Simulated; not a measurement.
H$_{2}$: geometry relaxation

The run: geometry relaxation of H$_{2}$. Method and program: RKS PBE0-D4/def2-TZVP.

Figures and captions count atoms from 1; the log counts them from 0 in places.

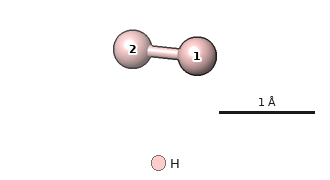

Fig. 1: The structure as given in the input (ball-and-stick view, seen at a tilt; atoms are numbered from 1 in the order of the input). Bond lengths as drawn: H–H 0.75 Å.

### Input file
```yaml
crystal:
  periodic: [false, false, false]
  atoms:
    - {symbol: H, position_ang: [-1.307266, 0.175411, -2.726647]}
    - {symbol: H, position_ang: [-0.624829, 0.202597, -2.420733]}
basis:
  gaussian: {orbitals: def2-TZVP}
hamiltonian: {xc: pbe0, dispersion: d4}
relax: {f_tol: 0.005, max_steps: 200}
```

Machine: 4 threads of Arm Neoverse V2, 23 GiB of memory available, shared host.

Launched with:
```bash
dft run in.yaml --threads 4 --pin off --events-out ev --progress --plain --max-ram 9574MiB
```

### The program's output
```
Functional definition: PBE0
  name "PBE0"
  cite "Adamo & Barone, J. Chem. Phys. 110, 6158 (1999) doi:10.1063/1.478522"
  cite "Perdew, Burke & Ernzerhof, Phys. Rev. Lett. 77, 3865 (1996) doi:10.1103/PhysRevLett.77.3865"
  parent pbe
  parameter a = 0.25
  parameter kappa = 0.804
  parameter beta = 0.06672455060314922
  exchange = (1 - a)*pbe_x(kappa = kappa, mu = beta*pi^2/3) + a*exact_x
  correlation = pbe_c(beta = beta)
88 factors; their error is unknown
mean field evaluation 1: about -31.7048 eV, gradient 5.0e0 eV
mean field evaluation 2: about -31.7887 eV, gradient 7.3e-1 eV
mean field evaluation 4: about -31.7886 eV, gradient 6.0e-2 eV
mean field evaluation 8: about -31.7886 eV, gradient 1.7e-5 eV
mean field -31.78856155 eV, -1.1682080898 hartree, gradient 1.7e-5 eV, S^2 0.000000; 0 other end points of the search recorded, 0 dependent functions left out
the calculation of the forces begins
reference -31.78857743 eV, -1.1682086733 hartree; 1, 1 occupied and 11, 11 virtual orbitals, 88 factors
relax step   1: F+E_penalty+E_count = -31.79016886 eV  Δ(F+E_penalty+E_count) = +0.000e0 eV  max|allowed force component| = 7.336e-2 eV/Å  Δτ_max = 0.0000 Å  (15 SCF iters, accepted)
these checks for a lower state are left out or cut short: starts, cluster_reference, orbital_swaps, neighbouring_geometries, increment
88 factors; their error is unknown
mean field evaluation 16: about -31.7887 eV, gradient 9.0e-6 eV
mean field -31.78865270 eV, -1.1682114396 hartree, gradient 9.0e-6 eV, S^2 0.000000; 0 other end points of the search recorded, 0 dependent functions left out
the calculation of the forces begins
reference -31.78866856 eV, -1.1682120225 hartree; 1, 1 occupied and 11, 11 virtual orbitals, 88 factors
relax step   2: F+E_penalty+E_count = -31.79025925 eV  Δ(F+E_penalty+E_count) = -9.039e-5 eV  max|allowed force component| = 1.610e-3 eV/Å  Δτ_max = 0.0011 Å  (14 SCF iters, accepted)
88 factors; their error is unknown
mean field -31.78865270 eV, -1.1682114396 hartree, gradient 9.1e-6 eV, S^2 0.000000; 1 other end points of the search recorded, 0 dependent functions left out
the calculation of the forces begins
reference -31.78866856 eV, -1.1682120225 hartree; 1, 1 occupied and 11, 11 virtual orbitals, 88 factors
Total energy: -31.79027512 eV, -1.1682710624 hartree
Atom 0 at    -1.306265     0.175451    -2.726199 Å, force     0.001610     0.000064     0.000722 eV/Å
Atom 1 at    -0.625830     0.202557    -2.421181 Å, force    -0.001610    -0.000064    -0.000722 eV/Å
Dipole moment:    -0.000000    -0.000000    -0.000000 e Å
```

### Trajectory as extended XYZ (Å, eV, eV/Å), 2 frames, from step=1 to step=2
```
2
Properties=species:S:1:pos:R:3:forces:R:3 step=1 energy=-31.79017
H    -1.3073    0.1754   -2.7266    0.0734   0.0029   0.0329
H    -0.6248    0.2026   -2.4207   -0.0734  -0.0029  -0.0329
2
Properties=species:S:1:pos:R:3:forces:R:3 step=2 energy=-31.79026
H    -1.3063    0.1755   -2.7262    0.0016   0.0001   0.0007
H    -0.6258    0.2026   -2.4212   -0.0016  -0.0001  -0.0007
```

### Summary

```tsv
quantity	value
outcome	converged
total energy	−31.7903 eV
mean-field energy	−31.7887 eV
dispersion energy	−0.0016 eV
SCF solution under orbital rotations	stable
largest force (length of the vector) at the end	0.002 eV/Å
dipole moment	0.00 D
peak memory	0.45 GiB
```

Timing: the PBE0-D4/def2-TZVP relaxation behind this (2 atoms in its input) took 0.1 s of wall time on 4 threads of Arm Neoverse V2. The machine was shared, and the program was a development build.
